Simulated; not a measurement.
## Single-point calculation, with input and output: ZnSe

The run: single-point calculation of ZnSe (P1, 2 atoms in the cell). Method and program: DFT PBEsol, scalar-relativistic, plane waves, PAW, no spin polarisation.

The structure derives from an entry of the Crystallography Open Database. It belongs to a series of runs on one base structure; here: all atoms moved at random, sigma 0.4 A a component. Figures and captions count atoms from 1; the log counts them from 0 in places.

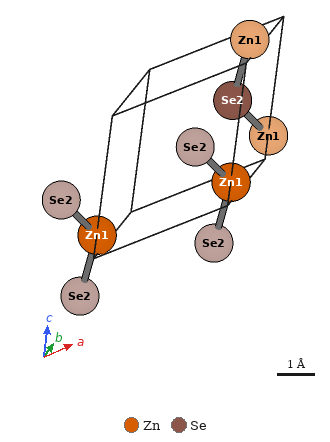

The structure as given in the input (ball-and-stick view of the cell of the calculation, set on other vectors, seen slightly off an axis; neighbours outside the cell are drawn fainter; atoms are numbered from 1 in the order of the input). Near neighbours in the crystal (not all of them lie inside the picture): Zn has 2 Se at 2.06 to 2.28 Å; Se has 2 Zn at 2.06 to 2.28 Å.

**Input file**
```yaml
crystal:
  lattice:
    - [0.0, 2.816600256, 2.816600256]
    - [2.816600256, 0.0, 2.816600256]
    - [2.816600256, 2.816600256, 0.0]
  atoms:
    - { symbol: Zn, position: [0.1559427249, -0.2474812227, 0.1264666354] }
    - { symbol: Se, position: [0.5940572751, 0.9974812227, 0.6235333646] }
basis:
  ecutwfc: 420
kpoints:
  mp_grid: { grid: [8, 8, 8] }
hamiltonian:
  xc: pbesol
scf:
  occupations: { method: gaussian, width: 0.05 }
output:
  forces: true
  stress: true
  eigenvalues: true
```

Hardware: 1 thread of Intel Xeon (Granite Rapids), 192 GiB of memory available, shared host.

Launched with:
```bash
dft run input.yaml --threads 1 --pin off --max-ram 2560MiB --backend cpu --events-out ev --progress --plain --runs-dir out
```

**Output**
```
Engine: dft, x86_64-unknown-linux-gnu
Pseudopotentials: kind: paw
Pseudopotential: Zn, paw, valence charge 12, recommended cutoff 420 eV (normal), Zn.paw
Pseudopotential: Se, paw, valence charge 16, recommended cutoff 420 eV (normal), Se.paw
Functional definition: PBEsol
  exchange = pbesol_x
  correlation = pbesol_c
Crystal: 2 atoms, lattice volume = 44.690 Å³
Basis set: ecut = 420 eV, 893 PW (Γ), exchange–correlation on 54×54×54 points (8 copies of the dense FFT grid, shifted against one another)
Bands: 18, of which v1, the nominal top of the filled ones, is band 14 counted from 1 (13 counted from 0)
Symmetry: 1 space group operations
Space group: P1 (ITA 1), of the structure as read, at distance tolerance 3.5e-5 Å
k-points: 260 of 512 (time reversal used)
Non-local potential: Zn, projectors of the file, l = 0: 2, l = 1: 2, l = 2: 3, l = 3: 1
Non-local potential: Se, projectors of the file, l = 0: 2, l = 1: 2, l = 2: 3, l = 3: 1
PAW form: soft (Blöchl's): semilocal exchange-correlation on the pseudo side does not see the compensation charge
PAW frozen core: Zn, regenerated for the run's functional, and the local potential with it (the file was generated under x = pbe(κ = 0.804, μ = 0.2195149727645171), c = pbe(β = 0.06672455060314922))
PAW frozen core: Se, regenerated for the run's functional, and the local potential with it (the file was generated under x = pbe(κ = 0.804, μ = 0.2195149727645171), c = pbe(β = 0.06672455060314922))
PAW one-centre angular grid: Zn, 590 points (default); XC on 64 Gauss nodes
PAW one-centre angular grid: Se, 590 points (default); XC on 64 Gauss nodes
Initial density: superposition of atomic densities (neutral atoms: chi_scale 0, normalization atom), corrected by the library's trained network
Initial wavefunctions: pseudopotential atomic-orbital guess
Functional: x = pbesol(κ = 0.804, μ = 0.12345679012345678), c = pbesol(β = 0.046)
SCF iter   1: F=—  HF=-8705.175576 eV  |F-HF|=—  |Δ(HF+E_count)|=         —  Δρ=3.94e-3  dr2=7.55e-3  ethr=1.77e-3  ⟨swp⟩=6.0  Hψ=25522  notcnv=0
preconditioner: auto → none  [insulator: Δε(μ)=0.721 eV  Ē_g=12.043 eV  σ=0.050 eV  W_gap=1.00  n_scr=14 (ndim 8)  ℏωp=23.6 eV  f_vac=0.019  D(μ)=0.00/eV (n_scr^D=0)  ε∞_Penn≈4.8]
SCF iter   2: F=—  HF=-8705.173110 eV  |F-HF|=—  |Δ(HF+E_count)|=   2.47e-3  Δρ=1.52e-3  dr2=5.53e-4  ethr=2.70e-5  ⟨swp⟩=2.0  Hψ=10013  notcnv=0
SCF iter   3: F=—  HF=-8705.173028 eV  |F-HF|=—  |Δ(HF+E_count)|=   8.20e-5  Δρ=7.99e-4  dr2=1.98e-4  ethr=1.97e-6  ⟨swp⟩=2.0  Hψ=6753  notcnv=0
SCF iter   4: F=—  HF=-8705.173005 eV  |F-HF|=—  |Δ(HF+E_count)|=   2.29e-5  Δρ=2.88e-4  dr2=2.33e-5  ethr=7.07e-7  ⟨swp⟩=2.0  Hψ=6652  notcnv=0
SCF iter   5: F=—  HF=-8705.173011 eV  |F-HF|=—  |Δ(HF+E_count)|=   5.83e-6  Δρ=7.85e-5  dr2=1.18e-6  ethr=8.34e-8  ⟨swp⟩=2.6  Hψ=6904  notcnv=0
SCF iter   6: F=-8705.173012 eV  HF=-8705.173012 eV  |F-HF|=1.01e-8  |Δ(HF+E_count)|=   8.59e-7  Δρ=1.09e-5  dr2=2.77e-8  ethr=3.57e-10  ⟨swp⟩=3.8  Hψ=20182  notcnv=0
SCF 1 converged in 6 iterations: F = -8705.173012 eV  dr2 = 2.77e-8
  greatest PAW one-centre occupation: 1.000 electrons in one spin orbital (limit 2), on the Se atom at site 1 (counted from 0), in its partial waves of l = 2
```

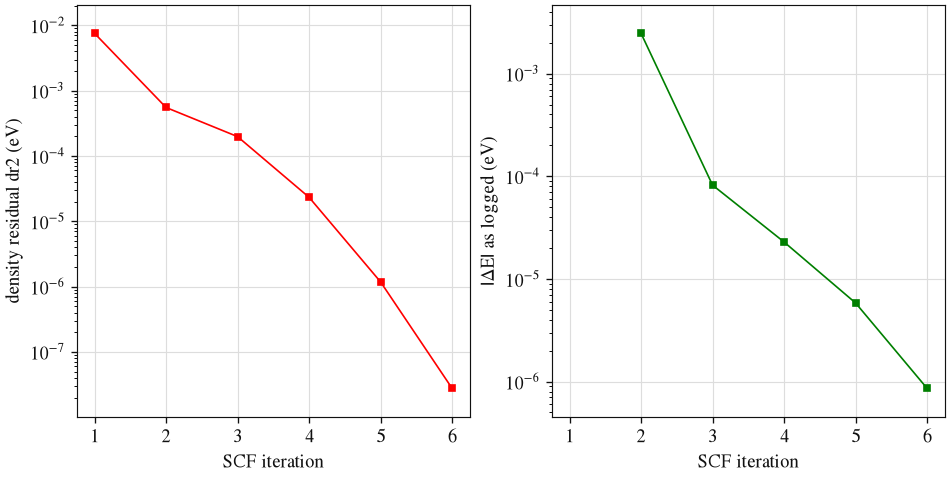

Convergence of the self-consistent field: density residual dr2 and size of the energy change against the SCF iteration. The residual falls at every step.

```
SCF converged after 6 iterations
Free energy (F): -8705.173012 eV
Harris-Foulkes:  -8705.173012 eV  (|F-HF|=1.01e-8)
Internal energy: -8705.173012 eV  (E = F + TS)
E sigma→0 (E₀):  -8705.173012 eV
Fermi energy:    7.445934 eV
--- Per-component energies (eV) ---
  E_band       = -383.734305
  E_kinetic    = 251.884874
  E_local      = -4375.134402  (includes V_loc(G=0)·N_el)
  E_nonlocal   = 21.861193
  E_hartree    = 2022.382991
  E_xc         = -239.811639
  E_vxc        = -151.537013  (∫ρ·V_xc dr)
  E_paw        = -3657.270031  (= ΣΔE_a)
  E_vpaw       = -175.573340  (= ΣTr[D̂ρ^β])
  E_aug_tail   = -0.000938  (compensation charges beyond the density's cutoff)
  E_ewald      = -2730.890865
  E_core_change = 1.805805  (= ΣΔE_core)
  E_smearing   = -0.000000  (= −TS)
  E_closure    = -0.000000  (closes the sum)
  Σ components = -8705.173012   (vs F -8705.173012, Δ=0.00e0)
--- Forces (eV/Å), atoms counted from 1 ---
  atom   1  Zn     0.54367369     0.73289505    -3.53686769
  atom   2  Se    -0.54369897    -0.73290549     3.53675597
  max |Σ_I F_I| component: 1.12e-4 eV/Å
--- Stress (GPa, compression-positive) ---
        7.294828       1.204513      -8.769149
        1.204514      -5.223430      -1.132237
       -8.769159      -1.132241      24.824053
  P = ⅓ Tr σ = 8.9652 GPa (89.652 kbar)
--- Band table (eV; the first three rows and the last of 260) ---
  k-point 0: bands = ["-39.9655", "-39.9382", "-39.9084", "-39.8411", "-39.8399", "-6.6644", "-0.4180", "-0.1412", "0.0265", "0.1571", "0.2049", "5.5492", "6.7353", "7.0617", "8.3077", "12.8810", "13.3844", "15.2625"]
  k-point 1: bands = ["-39.9654", "-39.9383", "-39.9084", "-39.8411", "-39.8398", "-6.5436", "-0.4475", "-0.0959", "0.0145", "0.1640", "0.2024", "4.5426", "6.5593", "7.0189", "9.1960", "12.6897", "13.5120", "15.2317"]
  k-point 2: bands = ["-39.9653", "-39.9384", "-39.9084", "-39.8411", "-39.8397", "-6.2220", "-0.5032", "-0.0547", "0.0295", "0.1723", "0.2090", "2.9910", "6.2919", "6.7760", "10.1565", "12.2632", "14.2255", "15.0794"]
  k-point 259: bands = ["-39.9655", "-39.9383", "-39.9081", "-39.8410", "-39.8397", "-6.0110", "-0.4710", "-0.0544", "0.0698", "0.1854", "0.3093", "2.6812", "5.3395", "6.7709", "9.2579", "11.9461", "13.4093", "13.6046"]
```

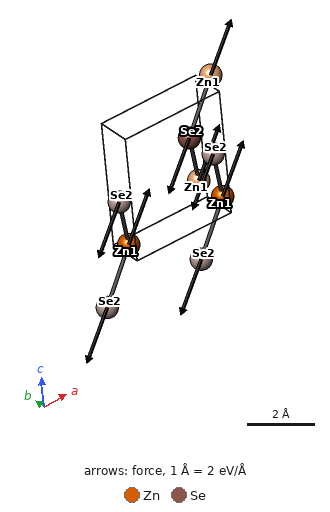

Forces on the atoms as black arrows (ball-and-stick view of the cell of the calculation, set on other vectors, seen slightly off an axis; neighbours outside the cell are drawn fainter; atoms are numbered from 1 in the order of the input). The largest act on Zn1 (3.65 eV/Å); Se2 (3.65 eV/Å). The geometry is not a stationary point of this energy.

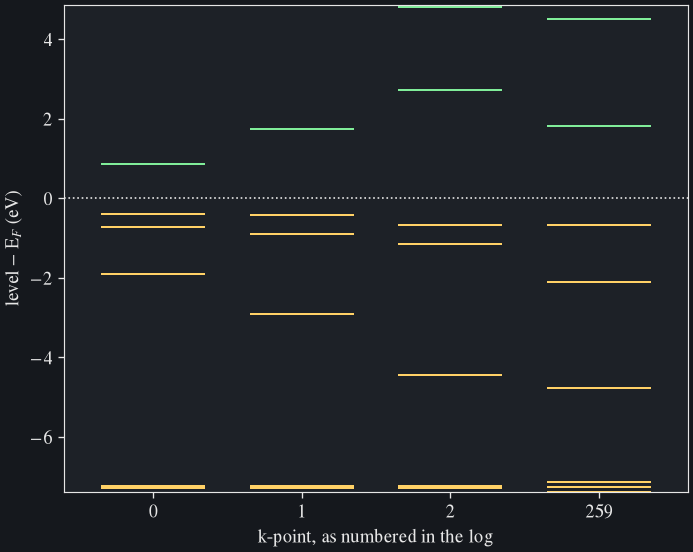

Kohn–Sham levels near the Fermi level (dotted) at the few k-points that the log prints; levels within 0.02 eV of each other stand side by side. Among these points the highest filled and lowest empty levels are 1.25 eV apart; the gap on the full mesh, 0.77 eV, has an edge at a point that isn't printed.

**Results in brief**

```json
{"quantity": "outcome", "value": "converged"}
{"quantity": "space group (tolerance 0.01 Å)", "value": "P1 (1)"}
{"quantity": "electrons treated", "value": "28"}
{"quantity": "free energy", "value": "−8705.1730 eV"}
{"quantity": "Fermi energy", "value": "7.446 eV"}
{"quantity": "gap on the k-point mesh", "value": "0.77 eV"}
{"quantity": "pressure", "value": "8.97 GPa"}
{"quantity": "largest force (length of the vector)", "value": "3.653 eV/Å"}
{"quantity": "wall time", "value": "8.4 s"}
{"quantity": "peak memory", "value": "0.52 GiB"}
```
